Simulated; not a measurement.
**Run report: SiO₂, geometry relaxation (part 1 of 2)**

System: SiO₂ (P3₂21, 9 atoms in the cell).
Method: DFT, PBE, plane-wave PAW, default files, scalar-relativistic, frozen cores, no spin polarisation.

Its volume is 1.02 times that of the source entry. It belongs to a series of runs on one base structure; here: volume scaled by 1.02, ions relaxed. Figures and captions count atoms from 1; the log counts them from 0 in places.

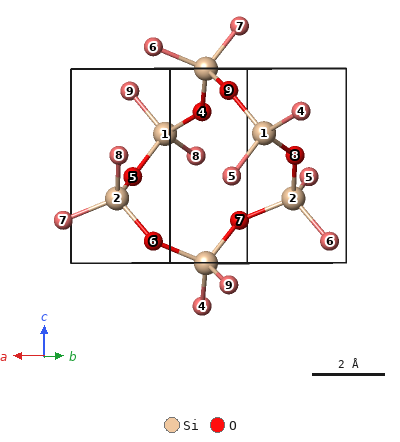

*The input geometry (ball-and-stick view of the cell of the calculation, seen at an oblique angle; neighbours outside the cell are drawn fainter; atoms are numbered from 1 in the order of the input).*

### Input file
```yaml
crystal:
  lattice:
    - [4.9489196243, 0.0, 0.0]
    - [-2.4744598122, 4.285890116, 0.0]
    - [0.0, 0.0, 5.4442182624]
  atoms:
    - { symbol: Si, position: [0.4658954891, 0.0, 0.6666666667] }
    - { symbol: Si, position: [0.0, 0.4658954891, 0.3333333333] }
    - { symbol: Si, position: [0.5341045109, 0.5341045109, 0.0] }
    - { symbol: O, position: [0.4101954736, 0.2742409529, 0.779398379] }
    - { symbol: O, position: [0.7257590471, 0.1359545208, 0.4460650457] }
    - { symbol: O, position: [0.8640454792, 0.5898045264, 0.1127317124] }
    - { symbol: O, position: [0.2742409529, 0.4101954736, 0.220601621] }
    - { symbol: O, position: [0.1359545208, 0.7257590471, 0.5539349543] }
    - { symbol: O, position: [0.5898045264, 0.8640454792, 0.8872682876] }
kpoints:
  mp_grid: { grid: [7, 7, 6] }
scf:
  occupations: { method: fermi_dirac, width: 0.02 }
hamiltonian:
  xc: pbe
  pseudopotentials: { kind: paw, frozen_core: stored }
output:
  forces: true
  stress: true
  populations: true
  efg: { quadrupole_moments_barn: { O: -0.02558 } }
  write_density: true
  write_potential: true
  elf: true
  volumetric_format: npy
relax:
  f_tol: 0.02
  max_steps: 60
```

Run on 4 threads of AMD EPYC (Zen 5), 64 GiB of memory available, shared host.

Command:
```bash
dft run input.yaml --threads 4 --pin off --max-ram 8192MiB --backend cpu --events-out ev --progress --plain --runs-dir out
```

### Log
```
Warning: output.stress: scf.convergence.dr2_threshold = 1e-7 eV (the SCF's general default) is looser than the 9e-10 eV advised for a printed stress (1e-10 eV for each atom of the cell: 9). What an SCF threshold leaves in a stress goes as its square root, and in the free energy as the threshold itself, and one threshold admits the most on a small cell: of the crystals measured, under no hybrid functional and no lock of the moments, on runs that ended without the residual-converged pass, on stresses that held no estimate of that error, the worst erred by over 100 MPa in a component at 1e-7 eV an atom and by under 5 at 1e-10. Every solve of this run answers to scf.convergence.dr2_threshold, and the tensor of one is reported: a single SCF on the reported geometry and on this run's grids (its basis.xc_grid and basis.ecutrho_ratio typed), with scf.convergence.dr2_threshold at 9e-10 eV or tighter, prints it and tightens no other solve. Else set scf.convergence.dr2_threshold to 9e-10 eV or tighter. The threshold is an SCF's pass mark: one that does not reach it within its budget of iterations ends unconverged, or closes short of it on a stop that the run arms, and scf.convergence.dr2_threshold's page says what that costs each kind of run
Engine: dft, x86_64-unknown-linux-gnu
Pseudopotentials: kind: paw
Pseudopotential: Si, paw, valence charge 4, recommended cutoff 420 eV (normal), Si.paw
Pseudopotential: O, paw, valence charge 6, recommended cutoff 420 eV (normal), O.paw
Functional definition: PBE
  parameter kappa = 0.804
  parameter beta = 0.06672455060314922
  exchange = pbe_x(kappa = kappa, mu = beta*pi^2/3)
  correlation = pbe_c(beta = beta)
Crystal: 9 atoms, lattice volume = 115.475 Å³
Basis set: ecut = 420 eV, 2221 PW (Γ), exchange–correlation on 72×72×80 points (8 copies of the dense FFT grid, shifted against one another)
Bands: 33, of which v1, the nominal top of the filled ones, is band 24 counted from 1 (23 counted from 0)
Symmetry: 6 space group operations
Space group: P3221 (ITA 154), of the structure as read, at distance tolerance 4.9e-5 Å
k-points: 40 of 294 (time reversal used)
Non-local potential: Si, projectors of the file, l = 0: 2, l = 1: 2, l = 2: 2
Non-local potential: O, projectors of the file, l = 0: 2, l = 1: 2, l = 2: 1
PAW form: soft (Blöchl's): semilocal exchange-correlation on the pseudo side does not see the compensation charge
PAW one-centre angular grid: Si, 110 points (default); XC on 64 Gauss nodes
PAW one-centre angular grid: O, 110 points (default); XC on 64 Gauss nodes
Initial density: superposition of atomic densities (neutral atoms: chi_scale 0, normalization atom), corrected by the library's trained network
Initial wavefunctions: pseudopotential atomic-orbital guess
Functional: x = pbe(κ = 0.804, μ = 0.2195149727645171), c = pbe(β = 0.06672455060314922)
SCF iter   1: F=—  HF=-5322.176336 eV  |F-HF|=—  |Δ(HF+E_count)|=         —  Δρ=1.28e-3  dr2=9.69e-4  ethr=1.77e-3  ⟨swp⟩=7.0  Hψ=6917  notcnv=0  defer=7
preconditioner: auto → Resta (q_TF=auto, 2.357 Å⁻¹)  ε∞=3.1  [insulator: Δε(μ)=5.689 eV  Ē_g=16.610 eV  σ=0.020 eV  W_gap=1.00  n_scr=22 (ndim 8)  ℏωp=23.9 eV  f_vac=0.108  D(μ)=0.00/eV (n_scr^D=0)  ε∞_Penn≈3.1]
SCF iter   2: F=—  HF=-5322.179536 eV  |F-HF|=—  |Δ(HF+E_count)|=   3.20e-3  Δρ=5.63e-4  dr2=1.48e-4  ethr=2.02e-6  ⟨swp⟩=3.5  Hψ=3538  notcnv=0  defer=121
SCF iter   3: F=—  HF=-5322.180084 eV  |F-HF|=—  |Δ(HF+E_count)|=   5.48e-4  Δρ=1.69e-4  dr2=1.80e-5  ethr=3.09e-7  ⟨swp⟩=2.0  Hψ=2070  notcnv=0  defer=121
iter 4 did not close the SCF: its close was put off for the readings that it lacked (scf_convergence_deferred on its scf_iter line)
SCF iter   4: F=-5322.180140 eV  HF=-5322.180138 eV  |F-HF|=1.77e-6  |Δ(HF+E_count)|=   5.46e-5  Δρ=4.86e-5  dr2=2.80e-6  ethr=3.74e-8  ⟨swp⟩=2.0  Hψ=1930  notcnv=0  defer=121
iter 5 did not close the SCF: its close was put off for the readings that it lacked (scf_convergence_deferred on its scf_iter line)
SCF iter   5: F=-5322.180141 eV  HF=-5322.180140 eV  |F-HF|=6.18e-7  |Δ(HF+E_count)|=   2.20e-6  Δρ=2.24e-5  dr2=4.55e-7  ethr=5.83e-9  ⟨swp⟩=2.0  Hψ=1918  notcnv=0  defer=121
SCF iter   6: F=-5322.180141 eV  HF=-5322.180141 eV  |F-HF|=2.90e-8  |Δ(HF+E_count)|=   7.47e-7  Δρ=2.85e-6  dr2=1.18e-8  ethr=9.49e-10  ⟨swp⟩=7.0  Hψ=8715  notcnv=0
SCF 1 converged in 6 iterations: F = -5322.180141 eV  dr2 = 1.18e-8
  greatest PAW one-centre occupation: 0.861 electrons in one spin orbital (limit 2), on the O atom at site 8 (counted from 0), in its partial waves of l = 0
relax step   1: F+E_penalty+E_count = -5322.18014116 eV  Δ(F+E_penalty+E_count) = +0.000e0 eV  max|allowed force component| = 1.821e-1 eV/Å  Δτ_max = 0.0000 Å  (6 SCF iters, dr2 threshold 1.00e-5 eV, accepted)
Initial density: handed on by an earlier stage of this run
Initial wavefunctions: those handed on with the density
iter 1 solved again at ethr=2.78e-6 eV; its pass at ethr=3.10e-3 eV (dr2=1.33e-3 eV) is discarded
SCF iter   1: F=—  HF=-5322.188091 eV  |F-HF|=—  |Δ(HF+E_count)|=         —  Δρ=1.37e-3  dr2=1.37e-3  ethr=2.78e-6  ⟨swp⟩=3.2  Hψ=4504  notcnv=0  defer=122
preconditioner: auto → Resta (q_TF=auto, 2.357 Å⁻¹)  ε∞=3.1  [insulator: Δε(μ)=5.718 eV  Ē_g=16.650 eV  σ=0.020 eV  W_gap=1.00  n_scr=22 (ndim 8)  ℏωp=23.9 eV  f_vac=0.107  D(μ)=0.00/eV (n_scr^D=0)  ε∞_Penn≈3.1]
SCF iter   2: F=—  HF=-5322.187715 eV  |F-HF|=—  |Δ(HF+E_count)|=   3.76e-4  Δρ=6.50e-4  dr2=3.27e-4  ethr=2.78e-6  ⟨swp⟩=2.3  Hψ=2115  notcnv=0  defer=122
SCF iter   3: F=—  HF=-5322.187640 eV  |F-HF|=—  |Δ(HF+E_count)|=   7.49e-5  Δρ=2.06e-4  dr2=3.25e-5  ethr=6.80e-7  ⟨swp⟩=2.2  Hψ=1887  notcnv=0  defer=122
SCF iter   4: F=-5322.187636 eV  HF=-5322.187635 eV  |F-HF|=9.07e-7  |Δ(HF+E_count)|=   5.32e-6  Δρ=4.48e-5  dr2=1.55e-6  ethr=4.32e-9  ⟨swp⟩=8.2  Hψ=9800  notcnv=0
SCF 2 converged in 4 iterations: F = -5322.187636 eV  dr2 = 1.55e-6
relax step   2: F+E_penalty+E_count = -5322.18763560 eV  Δ(F+E_penalty+E_count) = -7.494e-3 eV  max|allowed force component| = 1.332e-1 eV/Å  Δτ_max = 0.0074 Å  (4 SCF iters, dr2 threshold 2.07e-6 eV, accepted)
SCF iter   1: F=—  HF=-5322.200022 eV  |F-HF|=—  |Δ(HF+E_count)|=         —  Δρ=4.62e-3  dr2=1.68e-2  ethr=3.20e-4  ⟨swp⟩=4.6  Hψ=3775  notcnv=0  defer=114
preconditioner: auto → Resta (q_TF=auto, 2.357 Å⁻¹)  ε∞=3.0  [insulator: Δε(μ)=5.808 eV  Ē_g=16.774 eV  σ=0.020 eV  W_gap=1.00  n_scr=22 (ndim 8)  ℏωp=23.9 eV  f_vac=0.112  D(μ)=0.00/eV (n_scr^D=0)  ε∞_Penn≈3.0]
SCF iter   2: F=—  HF=-5322.195131 eV  |F-HF|=—  |Δ(HF+E_count)|=   4.89e-3  Δρ=2.09e-3  dr2=3.87e-3  ethr=3.50e-5  ⟨swp⟩=3.1  Hψ=2611  notcnv=0  defer=114
SCF iter   3: F=—  HF=-5322.194011 eV  |F-HF|=—  |Δ(HF+E_count)|=   1.12e-3  Δρ=7.14e-4  dr2=3.81e-4  ethr=8.07e-6  ⟨swp⟩=2.0  Hψ=2172  notcnv=0  defer=114
SCF iter   4: F=—  HF=-5322.193923 eV  |F-HF|=—  |Δ(HF+E_count)|=   8.83e-5  Δρ=1.77e-4  dr2=2.30e-5  ethr=7.94e-7  ⟨swp⟩=2.0  Hψ=1926  notcnv=0  defer=114
SCF iter   5: F=-5322.193934 eV  HF=-5322.193933 eV  |F-HF|=6.43e-7  |Δ(HF+E_count)|=   1.02e-5  Δρ=2.89e-5  dr2=7.58e-7  ethr=2.31e-9  ⟨swp⟩=7.6  Hψ=9411  notcnv=0
SCF 3 converged in 5 iterations: F = -5322.193934 eV  dr2 = 7.58e-7
relax step   3: F+E_penalty+E_count = -5322.19393365 eV  Δ(F+E_penalty+E_count) = -6.298e-3 eV  max|allowed force component| = 3.307e-1 eV/Å  Δτ_max = 0.0254 Å  (5 SCF iters, dr2 threshold 1.11e-6 eV, accepted)
SCF iter   1: F=—  HF=-5322.202008 eV  |F-HF|=—  |Δ(HF+E_count)|=         —  Δρ=1.85e-3  dr2=3.21e-3  ethr=3.13e-5  ⟨swp⟩=3.4  Hψ=3483  notcnv=0  defer=114
preconditioner: auto → Resta (q_TF=auto, 2.357 Å⁻¹)  ε∞=3.0  [insulator: Δε(μ)=5.798 eV  Ē_g=16.766 eV  σ=0.020 eV  W_gap=1.00  n_scr=22 (ndim 8)  ℏωp=23.9 eV  f_vac=0.112  D(μ)=0.00/eV (n_scr^D=0)  ε∞_Penn≈3.0]
SCF iter   2: F=—  HF=-5322.200875 eV  |F-HF|=—  |Δ(HF+E_count)|=   1.13e-3  Δρ=8.65e-4  dr2=7.37e-4  ethr=6.70e-6  ⟨swp⟩=2.0  Hψ=2360  notcnv=0  defer=114
SCF iter   3: F=—  HF=-5322.200589 eV  |F-HF|=—  |Δ(HF+E_count)|=   2.87e-4  Δρ=1.25e-4  dr2=9.29e-6  ethr=1.54e-6  ⟨swp⟩=2.1  Hψ=1947  notcnv=0  defer=114
SCF iter   4: F=-5322.200587 eV  HF=-5322.200589 eV  |F-HF|=1.64e-6  |Δ(HF+E_count)|=   4.41e-7  Δρ=5.88e-5  dr2=2.80e-6  ethr=1.94e-8  ⟨swp⟩=10.0  Hψ=10038  notcnv=0
SCF 4 converged in 4 iterations: F = -5322.200587 eV  dr2 = 2.80e-6
  Residual-converged pass: ⟨swp⟩=1.0  Hψ=1480  notcnv=0  max |occ|·‖R‖ = 7.1e-9 eV (tolerance 1.0e-8 eV)  dr2=2.80e-6  dr2_onsite=2.35e-7  max |Δocc| = 0.0e0
  greatest PAW one-centre occupation: 0.862 electrons in one spin orbital (limit 2), on the O atom at site 8 (counted from 0), in its partial waves of l = 0
relax step   4: F+E_penalty+E_count = -5322.20058737 eV  Δ(F+E_penalty+E_count) = -6.654e-3 eV  max|allowed force component| = 1.026e-2 eV/Å  Δτ_max = 0.0078 Å  (4 SCF iters, dr2 threshold 5.85e-5 eV, accepted)
iter 1 solved again at ethr=5.83e-9 eV; its pass at ethr=3.10e-3 eV (dr2=2.80e-6 eV) is discarded
SCF iter   1: F=—  HF=-5322.200608 eV  |F-HF|=—  |Δ(HF+E_count)|=         —  Δρ=5.88e-5  dr2=2.80e-6  ethr=5.83e-9  ⟨swp⟩=1.0  Hψ=3600  notcnv=0  defer=114
preconditioner: auto → Resta (q_TF=auto, 2.357 Å⁻¹)  ε∞=3.0  [insulator: Δε(μ)=5.796 eV  Ē_g=16.765 eV  σ=0.020 eV  W_gap=1.00  n_scr=22 (ndim 8)  ℏωp=23.9 eV  f_vac=0.112  D(μ)=0.00/eV (n_scr^D=0)  ε∞_Penn≈3.0]
SCF iter   2: F=—  HF=-5322.200588 eV  |F-HF|=—  |Δ(HF+E_count)|=   1.94e-5  Δρ=1.40e-5  dr2=2.73e-7  ethr=5.83e-9  ⟨swp⟩=2.0  Hψ=1926  notcnv=0  defer=114
SCF iter   3: F=—  HF=-5322.200589 eV  |F-HF|=—  |Δ(HF+E_count)|=   8.24e-8  Δρ=8.52e-6  dr2=1.08e-7  ethr=2.08e-10  ⟨swp⟩=8.0  Hψ=7492  notcnv=0
SCF iter   4: F=-5322.200589 eV  HF=-5322.200589 eV  |F-HF|=1.34e-9  |Δ(HF+E_count)|=   7.27e-8  Δρ=9.79e-7  dr2=9.55e-10  ethr=2.08e-10  ⟨swp⟩=8.0  Hψ=7604  notcnv=0
SCF 5 converged in 4 iterations: F = -5322.200589 eV  dr2 = 9.55e-10
relax step   5: F+E_penalty+E_count = -5322.20058863 eV  Δ(F+E_penalty+E_count) = -1.264e-6 eV  max|allowed force component| = 9.903e-3 eV/Å  Δτ_max = 0.0000 Å  (4 SCF iters, accepted)
```

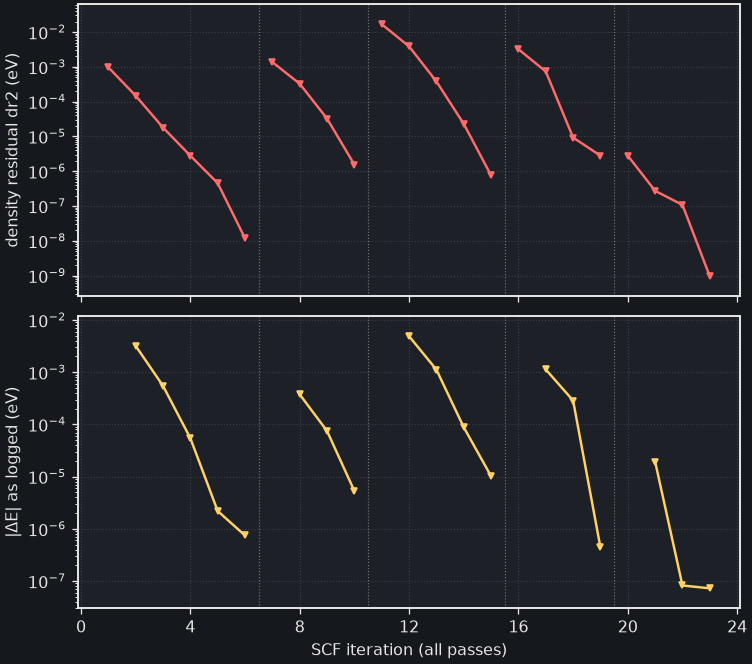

*Convergence of the self-consistent field: density residual dr2 and size of the energy change against the SCF iteration. The dotted lines part the SCF passes of the relaxation: geometry steps, rejected trials and re-solves on a re-selected basis.*

The 5 passes take 4 to 6 iterations each, 23 in all.

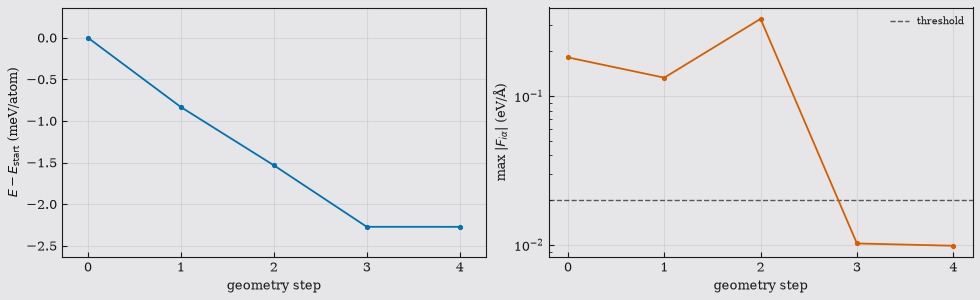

*Progress of the relaxation, step by step (the first geometry is step 0 here and step 1 in the log).*

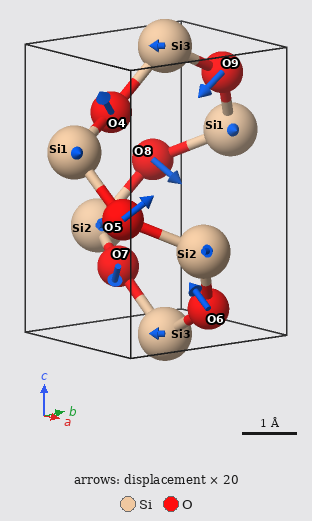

*The starting structure with the displacements as blue arrows, magnified 20 times (ball-and-stick view of the cell of the calculation, seen slightly off an axis).*

The largest moves, 0.037 Å, are those of O4, O5, O6, O7, O8 and O9. Largest moves by element: O 0.037 Å, Si 0.015 Å. The cell stays as it was. Among the contacts that change: Si1–O5 1.638 → 1.628 Å, Si1–O4 1.634 → 1.624 Å. The space group stays P3_221 (No. 154). The energy falls by 2.3 meV per atom in 4 geometry steps. Largest force component: 0.18 eV/Å at the start, 0.0099 eV/Å at the end. (Atoms are counted from 1 in the order of the input.)

```
NSCF: frozen V_eff on 40 k-points
the band table was solved once a step of the walk had ended and its energy, with any forces and stress, was formed, with the checks that follow a solve (7565 applications of the Hamiltonian). They found nothing against the state; the energy, forces and stress were not computed again (output.eigenvalues in the input reference)
SCF converged after 4 iterations
Free energy (F): -5322.200589 eV
Harris-Foulkes:  -5322.200589 eV  (|F-HF|=1.34e-9)
Internal energy: -5322.200589 eV  (E = F + TS)
E sigma→0 (E₀):  -5322.200589 eV
Fermi energy:    5.279889 eV
--- Per-component energies (eV) ---
  E_band       = -210.545210
  E_kinetic    = 1205.287406
  E_local      = -2954.026739  (includes V_loc(G=0)·N_el)
  E_nonlocal   = 359.788852
  E_hartree    = 1059.170281
  E_xc         = -612.303894
  E_vxc        = -710.666703  (∫ρ·V_xc dr)
  E_paw        = -2493.275455  (= ΣΔE_a)
  E_vpaw       = -229.284601  (= ΣTr[D̂ρ^β])
  E_aug_tail   = 0.015585  (compensation charges beyond the density's cutoff)
  E_ewald      = -1886.856626
  E_smearing   = -0.000000  (= −TS)
  E_closure    = 0.000000  (closes the sum)
  Σ components = -5322.200589   (vs F -5322.200589, Δ=0.00e0)
--- Forces (eV/Å), atoms counted from 1 ---
  atom   1  Si     0.00043892     0.00000000    -0.00000000
  atom   2  Si    -0.00021946     0.00038012     0.00000000
  atom   3  Si    -0.00021946    -0.00038012    -0.00000000
  atom   4  O     -0.00736233    -0.00705311     0.00314142
  atom   5  O      0.00978934    -0.00284941     0.00314142
  atom   6  O     -0.00242701     0.00990252     0.00314142
  atom   7  O     -0.00242701    -0.00990252    -0.00314142
  atom   8  O     -0.00736233     0.00705311    -0.00314142
  atom   9  O      0.00978934     0.00284941    -0.00314142
  max |Σ_I F_I| component: 9.54e-17 eV/Å
--- Stress (GPa, compression-positive) ---
        1.414892       0.000000       0.000000
        0.000000       1.414892      -0.000000
        0.000000      -0.000000       1.469542
  P = ⅓ Tr σ = 1.4331 GPa (14.331 kbar)
```

The run behind this (9 atoms in its input) took 5 s of wall time on 4 threads of AMD EPYC 9R45 (Zen 5). The machine was shared, and the program was a development build.
